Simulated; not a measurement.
## YAu (Pm-3m): heat capacity C_V against temperature, fitted and tested on a withheld row

System: YAu (Pm-3m), 1 Y and 1 Au in the cell. Cell as run: a = 3.549, b = 3.549, c = 3.549 Å, angles 90.0, 90.0, 90.0°, 2 atoms. From the study “YAu (Pm-3m): phonons and vibrational spectra”.

Method: DFT PBEsol, scalar-relativistic, plane waves, PAW; PAW set soft_1. Settings shared by all rows: cutoff 420 eV, 12×12×12 k-mesh, 4×4×4 q-mesh, Methfessel-Paxton occupations, smearing width 0.2 eV, PAW set soft 1. Spin-orbit coupling is left out, which can matter for the heavy elements here. These are harmonic frequencies at zero temperature: anharmonic shifts, linewidths and thermal expansion are left out.

Harmonic thermodynamic functions per atom, from the density of states. Interpolated from a 4×4×4 q mesh.

Computed values, one withheld:

```csv
temperature (K),heat capacity C_V (J/mol-atom/K)
0,0.00
50,15.20
100,21.31
200,23.91
300,?
400,24.67
500,24.77
600,24.82
700,24.85
800,24.87
900,24.89
1000,24.90
```

Q: Choose a law, fit it, and give the withheld heat capacity C_V (temperature = 300 K).

**Law.** At high temperature the harmonic heat capacity approaches 3R as C_V = 3R (1 − Θ²/20T² + b/T⁴), a parabola in 1/T², with Θ the second-moment Debye temperature. Only rows above 0.85 × 3R are used. In symbols, C_V = c0 + c1 w + c2 w², w = 10⁴/T², with heat capacity C_V in J/mol-atom/K.

**Fit.** Least squares on 9 rows gives c0 = 24.9393, c1 = -4.2857 and c2 = 0.65649.

```csv
temperature (K),w,computed,fit,computed − fit
100,1,21.31,21.310,0.000
200,0.25,23.91,23.909,0.001
400,0.0625,24.67,24.674,-0.004
500,0.04,24.77,24.769,0.001
600,0.027778,24.82,24.821,-0.001
700,0.020408,24.85,24.852,-0.002
800,0.015625,24.87,24.872,-0.002
900,0.012346,24.89,24.886,0.004
1000,0.01,24.90,24.897,0.003
```

The intercept, 24.94, stands against 3R = 24.94 J/(mol K). From the linear term, Θ = √(−20 × 10⁴ c1 / c0) = 185 K.

**Prediction.** At temperature = 300 K, w = 0.11111, so the law predicts 24.471 J/mol-atom/K. The computed value is 24.47 J/mol-atom/K, within one unit of its last digit of the prediction. The row lies between fitted rows, so this is an interpolation. The miss is of the size of the rounding of the printed values.

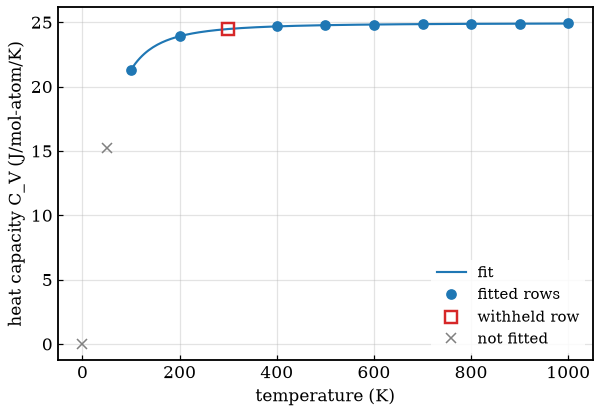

The rows, the fitted law and the withheld row.

Measured cost: 5.1 min on 4 threads of Intel Xeon Platinum 8259CL at 2.50GHz (Skylake/Cascade Lake), shared host (DFPT phonons, PBEsol, YAu, 2 atoms, k-mesh 12×12×12, cutoff 420 eV, q-mesh 4×4×4).

[Logs are printed without paths, hosts, clocks, repeated set-up lines and the standing remarks that a program may print on its own settings, such as how far it seeks lower states.]

[Hosts, paths, dates, database ids (printed as entryN), source tags and the programs' standing remarks are cut or masked in the printed files.]
